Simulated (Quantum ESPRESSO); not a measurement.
# FeAgO2: energy against a fixed spin moment

Wanted: E(M) for FeAgO2 from a parallel start.

Main program and level: Quantum ESPRESSO 7.5; LDA; plane waves with GBRV 1.5 LDA potentials, no spin-orbit coupling.

## Step 1: Set-up

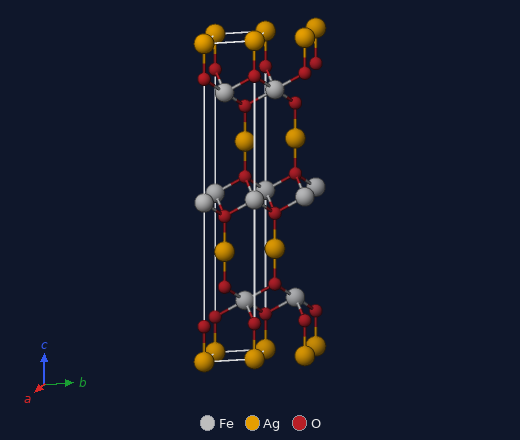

The starting structure, seen slightly off an axis (iron light grey, silver orange, oxygen red). 1×2×1 cells are drawn. This picture shows the conventional cell, with its axes. Some periodic images of atoms are drawn too.

The cell comes from the Crystallography Open Database.

## Step 2: No moment imposed

Input file pw.in:

```
&CONTROL
  calculation = 'scf'
  prefix = 'pwscf'
  outdir = './tmp'
  pseudo_dir = './pseudo'
  disk_io = 'nowf'
/
&SYSTEM
  ibrav = 0
  nat = 4
  ntyp = 3
  ecutwfc = 40
  ecutrho = 280
  nbnd = 34
  occupations = 'smearing'
  smearing = 'fd'
  degauss = 0.00999582
  nspin = 2
  starting_magnetization(1) = 0.25
  starting_magnetization(2) = 0
  starting_magnetization(3) = 0
/
&ELECTRONS
  conv_thr = 8d-09
  electron_maxstep = 150
  mixing_beta = 0.3
/
ATOMIC_SPECIES
Fe     55.8450 fe_lda_v1.5.uspp.F.UPF
Ag    107.8682 ag_lda_v1.4.uspp.F.UPF
O      15.9990 o_lda_v1.2.uspp.F.UPF
CELL_PARAMETERS bohr
   2.8715333327    1.6578805425   11.7100028857
  -2.8715333327    1.6578805425   11.7100028857
   0.0000000000   -3.3157610852   11.7100028857
ATOMIC_POSITIONS crystal
Fe      0.5000000000    0.5000000000    0.5000000000
Ag      0.0000000000    0.0000000000    0.0000000000
O       0.1112000000    0.1112000000    0.1112000000
O       0.8888000000    0.8888000000    0.8888000000
K_POINTS automatic
8 8 8 0 0 0
```

Command:

```sh
OMP_NUM_THREADS=1 mpirun -n 2 pw.x -nk 2 -in pw.in > pw.out
```

What it wrote:

```text
Program PWSCF v.7.5 starts

     Message from routine setup:
     using ibrav=0 with symmetry is DISCOURAGED, use correct ibrav instead

     K-points division:     npool     =       2
     Subspace diagonalization in iterative solution of the eigenvalue problem:

     G-vector sticks info
     --------------------
     sticks:   dense  smooth     PW     G-vecs:    dense   smooth      PW
     Sum        1513     865    297                26475    11465    2301

     Using Slab Decomposition

     bravais-lattice index     =            0
     lattice parameter (alat)  =      12.1704  a.u.
     unit-cell volume          =     334.4840 (a.u.)^3
     number of atoms/cell      =            4
     number of atomic types    =            3
     number of electrons       =        47.00
     number of Kohn-Sham states=           34
     kinetic-energy cutoff     =      40.0000  Ry
     charge density cutoff     =     280.0000  Ry
     scf convergence threshold =      8.0E-09
     mixing beta               =       0.3000
     number of iterations used =            8  plain     mixing
     Exchange-correlation= SLA  PZ   NOGX NOGC
                           (   1   1   0   0   0   0   0)

     celldm(1)=  12.170392  celldm(2)=   0.000000  celldm(3)=   0.000000
     celldm(4)=   0.000000  celldm(5)=   0.000000  celldm(6)=   0.000000

     crystal axes: (cart. coord. in units of alat)
               a(1) = (   0.235944   0.136222   0.962171 )
               a(2) = (  -0.235944   0.136222   0.962171 )
               a(3) = (   0.000000  -0.272445   0.962171 )

     reciprocal axes: (cart. coord. in units 2 pi/alat)
               b(1) = (  2.119145  1.223489  0.346439 )
               b(2) = ( -2.119145  1.223489  0.346439 )
               b(3) = ( -0.000000 -2.446978  0.346439 )

     PseudoPot. # 1 for Fe read from file:
     fe_lda_v1.5.uspp.F.UPF
     Pseudo is Ultrasoft + core correction, Zval = 16.0
     Generated by new atomic code, or converted to UPF format
     Using radial grid of  861 points,  6 beta functions with:
                l(1) =   0
                l(2) =   0
                l(3) =   1
                l(4) =   1
                l(5) =   2
                l(6) =   2
     Q(r) pseudized with  8 coefficients,  rinner =    1.000   1.000   1.000
                                                       1.000   1.000

     PseudoPot. # 2 for Ag read from file:
     ag_lda_v1.4.uspp.F.UPF
     Pseudo is Ultrasoft + core correction, Zval = 19.0
     Generated by new atomic code, or converted to UPF format
     Using radial grid of  887 points,  6 beta functions with:
                l(1) =   0
                l(2) =   0
                l(3) =   1
                l(4) =   1
                l(5) =   2
                l(6) =   2
     Q(r) pseudized with  6 coefficients,  rinner =    1.300   1.300   1.300
                                                       1.300   1.300

     PseudoPot. # 3 for O  read from file:
     o_lda_v1.2.uspp.F.UPF
     Pseudo is Ultrasoft + core correction, Zval =  6.0
     Generated by new atomic code, or converted to UPF format
     Using radial grid of  737 points,  5 beta functions with:
                l(1) =   0
                l(2) =   0
                l(3) =   1
                l(4) =   1
                l(5) =   2
     Q(r) pseudized with  8 coefficients,  rinner =    0.900   0.900   0.900
                                                       0.900   0.900

     atomic species   valence    mass     pseudopotential
     Fe               16.00    55.84500     Fe( 1.00)
     Ag               19.00   107.86820     Ag( 1.00)
     O                 6.00    15.99900     O ( 1.00)

     Starting magnetic structure
     atomic species   magnetization
     Fe              0.250
     Ag              0.000
     O               0.000

     12 Sym. Ops., with inversion, found

   Cartesian axes

     site n.     atom                  positions (alat units)
         1        Fe     tau(   1) = (   0.0000000  -0.0000000   1.4432571  )
         2        Ag     tau(   2) = (   0.0000000   0.0000000   0.0000000  )
         3        O      tau(   3) = (   0.0000000  -0.0000000   0.3209804  )
         4        O      tau(   4) = (  -0.0000000  -0.0000000   2.5655338  )

     number of k points=    65  Fermi-Dirac smearing, width (Ry)=  0.0100
                       cart. coord. in units 2pi/alat
        k(    1) = (   0.0000000   0.0000000   0.0000000), wk =   0.0019531
        k(    2) = (  -0.0000000  -0.3058723   0.0433048), wk =   0.0117188
        k(    3) = (  -0.0000000  -0.6117445   0.0866097), wk =   0.0117188
        k(    4) = (  -0.0000000  -0.9176168   0.1299145), wk =   0.0117188
        k(    5) = (   0.0000000   1.2234890  -0.1732193), wk =   0.0058594
        [... 60 further k-points ...]

     Dense  grid:    26475 G-vectors     FFT dimensions: (  72,  72,  72)

     Smooth grid:    11465 G-vectors     FFT dimensions: (  50,  50,  50)

     Check: negative core charge=   -0.000026
     Generating pointlists ...
     new r_m :   0.1304 (alat units)  1.5864 (a.u.) for type    1
     new r_m :   0.1324 (alat units)  1.6114 (a.u.) for type    2
     new r_m :   0.1304 (alat units)  1.5864 (a.u.) for type    3

     Initial potential from superposition of free atoms

     starting charge      45.5000, renormalised to      47.0000
     Starting wfcs are   34 randomized atomic wfcs

     Self-consistent Calculation

     iteration #  1     ecut=    40.00 Ry     beta= 0.30
     Davidson diagonalization with overlap
     ethr =  1.00E-02,  avg # of iterations =  5.4

     total energy              =    -592.78940614 Ry
     estimated scf accuracy    <      41.66469218 Ry

     total magnetization       =     0.13 Bohr mag/cell
     absolute magnetization    =     0.47 Bohr mag/cell

     iteration #  2     ecut=    40.00 Ry     beta= 0.30
     Davidson diagonalization with overlap
     ethr =  1.00E-02,  avg # of iterations =  4.5

     total energy              =    -606.92366933 Ry
     estimated scf accuracy    <      98.78093678 Ry

     total magnetization       =     0.09 Bohr mag/cell
     absolute magnetization    =     0.15 Bohr mag/cell

     iteration #  3     ecut=    40.00 Ry     beta= 0.30
     Davidson diagonalization with overlap
     ethr =  1.00E-02,  avg # of iterations =  4.3

     total energy              =    -609.87989451 Ry
     estimated scf accuracy    <      12.31777544 Ry

     total magnetization       =     2.51 Bohr mag/cell
     absolute magnetization    =     2.55 Bohr mag/cell

     [... further iterations left out ...]

     iteration # 18     ecut=    40.00 Ry     beta= 0.30
     Davidson diagonalization with overlap
     ethr =  4.50E-09,  avg # of iterations =  2.0

     total energy              =    -610.51697319 Ry
     estimated scf accuracy    <       0.00000031 Ry

     total magnetization       =     3.76 Bohr mag/cell
     absolute magnetization    =     3.76 Bohr mag/cell

     iteration # 19     ecut=    40.00 Ry     beta= 0.30
     Davidson diagonalization with overlap
     ethr =  6.53E-10,  avg # of iterations =  2.5

     total energy              =    -610.51697419 Ry
     estimated scf accuracy    <       0.00000004 Ry

     total magnetization       =     3.77 Bohr mag/cell
     absolute magnetization    =     3.77 Bohr mag/cell

     iteration # 20     ecut=    40.00 Ry     beta= 0.30
     Davidson diagonalization with overlap
     ethr =  8.43E-11,  avg # of iterations =  2.2

     total energy              =    -610.51697430 Ry
     estimated scf accuracy    <       0.00000003 Ry

     total magnetization       =     3.77 Bohr mag/cell
     absolute magnetization    =     3.77 Bohr mag/cell

     iteration # 21     ecut=    40.00 Ry     beta= 0.30
     Davidson diagonalization with overlap
     ethr =  6.30E-11,  avg # of iterations =  2.0

     Magnetic moment per site  (integrated on atomic sphere of radius R)
     atom   1 (R=0.130)  charge= 13.1944  magn=  3.1169
     atom   2 (R=0.132)  charge= 15.3229  magn=  0.0182
     atom   3 (R=0.130)  charge=  5.4972  magn=  0.1514
     atom   4 (R=0.130)  charge=  5.4972  magn=  0.1514

     End of self-consistent calculation

     Number of k-points >= 100: set verbosity='high' to print the bands.

     the Fermi energy is    11.5383 ev

!    total energy              =    -610.51697439 Ry
     estimated scf accuracy    <          1.8E-09 Ry
     smearing contrib. (-TS)   =      -0.01750372 Ry
     internal energy E=F+TS    =    -610.49947066 Ry

     The total energy is F=E-TS. E is the sum of the following terms:
     one-electron contribution =    -319.49465148 Ry
     hartree contribution      =     180.63941648 Ry
     xc contribution           =     -71.57252882 Ry
     ewald contribution        =    -400.07170684 Ry

     total magnetization       =     3.77 Bohr mag/cell
     absolute magnetization    =     3.77 Bohr mag/cell

     convergence has been achieved in  21 iterations

=------------------------------------------------------------------------------=
   JOB DONE.
=------------------------------------------------------------------------------=
```

Elapsed: 7.6 min, on 2 MPI ranks of Intel Xeon Platinum 8259CL at 2.50GHz (Skylake/Cascade Lake), shared host; peak memory 0.41 GiB; 15 min of CPU time.

Spin moment in the atom's sphere by atom:

```csv
atom,spin moment in the atom's sphere (μB)
Fe1,3.12
Ag2,0.02
O3,0.15
O4,0.15
```

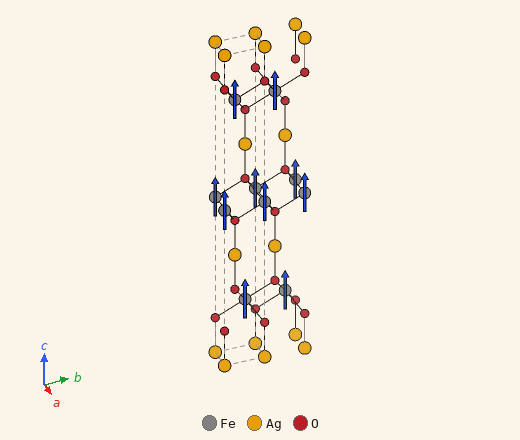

Spin moment in the atom's sphere as arrows, the longest 3.12 μB. Up and down stand for the sign. Arrows give size and sign along the axis of quantisation, drawn up and down the page. 1×2×1 conventional cells are drawn. Some periodic images of atoms are drawn too.

Numbers from this step:

- smearing term TS: 0.2382 eV
- magnetization: 3.768 μB
- absolute magnetization: 3.77 μB
- final state: ferromagnetic

## Step 3: Moment fixed at 0 μB

The two spin channels are filled to separate Fermi energies, so that the total moment meets the target. Half of the up one less the down one is the slope dE/dM.

Changes to pw.in since step 2:

```diff
@@ -13,3 +13,3 @@
   ecutrho = 280
-  nbnd = 34
+  nbnd = 35
   occupations = 'smearing'
@@ -18,5 +18,6 @@
   nspin = 2
-  starting_magnetization(1) = 0.25
+  starting_magnetization(1) = 0.0125
   starting_magnetization(2) = 0
   starting_magnetization(3) = 0
+  tot_magnetization = 0
 /
```

What it wrote:

```text
     [... lines left out ...]
Program PWSCF v.7.5 starts
     [... lines left out ...]
     number of atoms/cell      =            4
     [... lines left out ...]
     number of electrons       =        47.00 (up:  23.50, down:  23.50)
     number of Kohn-Sham states=           35
     kinetic-energy cutoff     =      40.0000  Ry
     charge density cutoff     =     280.0000  Ry
     scf convergence threshold =      8.0E-09
     [... lines left out ...]
     12 Sym. Ops., with inversion, found
     [... lines left out ...]
     number of k points=    65  Fermi-Dirac smearing, width (Ry)=  0.0100
     [... lines left out ...]
     iteration # 17     ecut=    40.00 Ry     beta= 0.30
     [... lines left out ...]
     Magnetic moment per site  (integrated on atomic sphere of radius R)
     atom   1 (R=0.130)  charge= 13.2609  magn=  0.0001
     atom   2 (R=0.132)  charge= 15.3234  magn= -0.0000
     atom   3 (R=0.130)  charge=  5.4544  magn= -0.0000
     atom   4 (R=0.130)  charge=  5.4544  magn= -0.0000
     [... lines left out ...]
     the spin up/dw Fermi energies are    11.2554   11.2554 ev
!    total energy              =    -610.50169424 Ry
     estimated scf accuracy    <          3.3E-09 Ry
     smearing contrib. (-TS)   =      -0.02176888 Ry
     [... lines left out ...]
     total magnetization       =    -0.00 Bohr mag/cell
     absolute magnetization    =     0.00 Bohr mag/cell
     convergence has been achieved in  17 iterations
```

Elapsed: 6.3 min, on 2 MPI ranks; peak memory 0.41 GiB; 13 min of CPU time.

This step gave:

- magnetization: 0 μB
- absolute magnetization: 0 μB
- half the difference of the two Fermi energies: 0 meV
- largest moment: 0 μB

## Step 4: Moment fixed at 0.848 μB

Changes to pw.in since step 3:

```diff
@@ -18,6 +18,6 @@
   nspin = 2
-  starting_magnetization(1) = 0.0125
+  starting_magnetization(1) = 0.053
   starting_magnetization(2) = 0
   starting_magnetization(3) = 0
-  tot_magnetization = 0
+  tot_magnetization = 0.848
 /
```

What it wrote:

```text
     [... lines left out ...]
Program PWSCF v.7.5 starts
     [... lines left out ...]
     number of atoms/cell      =            4
     [... lines left out ...]
     number of electrons       =        47.00 (up:  23.92, down:  23.08)
     number of Kohn-Sham states=           35
     kinetic-energy cutoff     =      40.0000  Ry
     charge density cutoff     =     280.0000  Ry
     scf convergence threshold =      8.0E-09
     [... lines left out ...]
     12 Sym. Ops., with inversion, found
     [... lines left out ...]
     number of k points=    65  Fermi-Dirac smearing, width (Ry)=  0.0100
     [... lines left out ...]
     iteration # 17     ecut=    40.00 Ry     beta= 0.30
     [... lines left out ...]
     Magnetic moment per site  (integrated on atomic sphere of radius R)
     atom   1 (R=0.130)  charge= 13.2583  magn=  0.8262
     atom   2 (R=0.132)  charge= 15.3241  magn= -0.0099
     atom   3 (R=0.130)  charge=  5.4559  magn= -0.0190
     atom   4 (R=0.130)  charge=  5.4559  magn= -0.0190
     [... lines left out ...]
     the spin up/dw Fermi energies are    11.1406   11.4944 ev
!    total energy              =    -610.50834609 Ry
     estimated scf accuracy    <          1.2E-09 Ry
     smearing contrib. (-TS)   =      -0.01757922 Ry
     [... lines left out ...]
     total magnetization       =     0.85 Bohr mag/cell
     absolute magnetization    =     0.97 Bohr mag/cell
     convergence has been achieved in  17 iterations
```

It took 6.5 min on 2 MPI ranks; peak memory 0.41 GiB.

Spin moment in the atom's sphere by atom:

```csv
atom,spin moment in the atom's sphere (μB)
Fe1,0.826
Ag2,-0.010
O3,-0.019
O4,-0.019
```

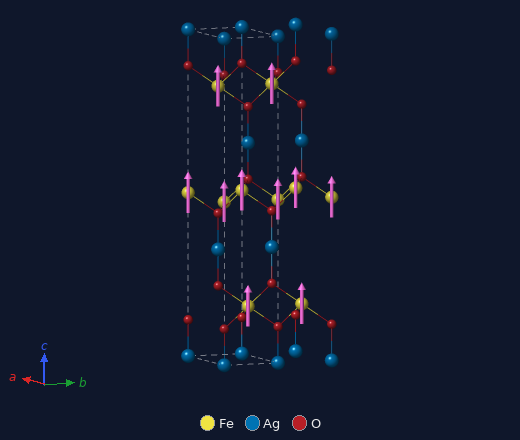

Spin moment in the atom's sphere as arrows, the longest 0.826 μB. Up and down stand for the sign. Arrows give size and sign along the axis of quantisation, drawn up and down the page. 1×2×1 conventional cells are drawn. Some periodic images of atoms are drawn too.

Numbers from this step:

* magnetization: 0.848 μB
* absolute magnetization: 0.973 μB
* half the difference of the two Fermi energies: -176.9 meV

[end of part 1 of 2]

[Logs and program files are shortened in this print: banners, set-up blocks, solver, clock and traceback lines can be left out without a mark of their own.]

[Logs are printed without paths, hosts, clocks, repeated set-up lines and the standing remarks that a program may print on its own settings, such as how far it seeks lower states.]

[Hosts, paths, dates, database ids (printed as entryN), source tags and the programs' standing remarks are cut or masked in the printed files.]

[Where a cell is said to come from a database of computed structures, the database is the Materials Project.]
